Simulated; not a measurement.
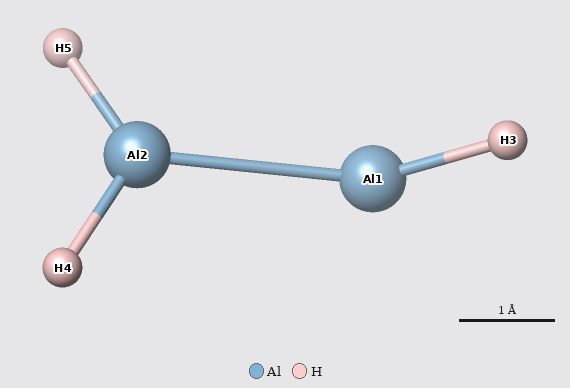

**Figure 1.** The structure (ball-and-stick view, seen at a tilt; atoms are numbered from 1 in the order of the input). Sticks mark near contacts. Bond lengths as drawn: Al–Al 2.52 Å and Al–H 1.59 to 1.60 Å.

Single-point calculation of Al2H3

Al2H3, multiplicity 2, computed with UKS B3LYP-D4/def2-TZVPP.

The geometry is a minimum found at another level. The geometry comes from this level: PBE0-D4/def2-TZVP.

Input file
```yaml
crystal:
  periodic: [false, false, false]
  atoms:
    - {symbol: Al, position_ang: [0.701209, -1.334292, 0.437010]}
    - {symbol: Al, position_ang: [-0.352902, 0.784253, -0.433611]}
    - {symbol: H, position_ang: [0.826906, -2.231607, 1.754175]}
    - {symbol: H, position_ang: [-1.708764, 0.677083, -1.260101]}
    - {symbol: H, position_ang: [0.533540, 2.104552, -0.497472]}
basis:
  gaussian: {orbitals: def2-TZVPP}
magnetization: {spin_polarized: true, initial_magnetization: 1}
hamiltonian: {xc: {name: B3LYP}, dispersion: d4}
```

Run as:
```bash
dft run in.yaml --threads 2 --pin off --events-out ev --progress --plain --max-ram 4352MiB
```

The program's output
```
Functional definition: B3LYP
  name "B3LYP"
  cite "Stephens, Devlin, Chabalowski & Frisch, J. Phys. Chem. 98, 11623 (1994) doi:10.1021/j100096a001"
  cite "Becke, Phys. Rev. A 38, 3098 (1988) doi:10.1103/PhysRevA.38.3098"
  cite "Lee, Yang & Parr, Phys. Rev. B 37, 785 (1988) doi:10.1103/PhysRevB.37.785"
  cite "Vosko, Wilk & Nusair, Can. J. Phys. 58, 1200 (1980) doi:10.1139/p80-159"
  parameter a0 = 0.2
  parameter ax = 0.72
  parameter ac = 0.81
  exchange = (1 - a0 - ax)*slater_x + ax*b88_x + a0*exact_x
  correlation = (1 - ac)*vwn_rpa_c + ac*lyp_c
763 factors; their error is unknown
mean field evaluation 1: about -13241.2973 eV, gradient 1.1e1 eV
mean field evaluation 2: about -13241.9075 eV, gradient 6.9e0 eV
mean field evaluation 4: about -13242.3984 eV, gradient 4.6e-1 eV
mean field evaluation 8: about -13242.4137 eV, gradient 1.0e-1 eV
mean field evaluation 16: about -13242.4137 eV, gradient 4.9e-5 eV
mean field -13242.41373389 eV, -486.6497286902 hartree, gradient 4.9e-5 eV, S^2 0.758152; 2 other end points of the search recorded, 0 dependent functions left out
reference -13242.41398929 eV, -486.6497380757 hartree; 15, 14 occupied and 111, 112 virtual orbitals, 763 factors
Total energy: -13242.53305183 eV, -486.6541135433 hartree
```

Results in brief

- outcome: converged
- total energy: −13242.5331 eV
- mean-field energy: −13242.4140 eV
- dispersion energy: −0.1191 eV
- ⟨S²⟩: 0.758
- SCF solution under orbital rotations: stable
- hardware: 2 threads of Arm Neoverse V1, 23 GiB of memory available, shared host
- wall time: 2.5 s (CPU time 4.7 s)
- peak memory: 0.22 GiB
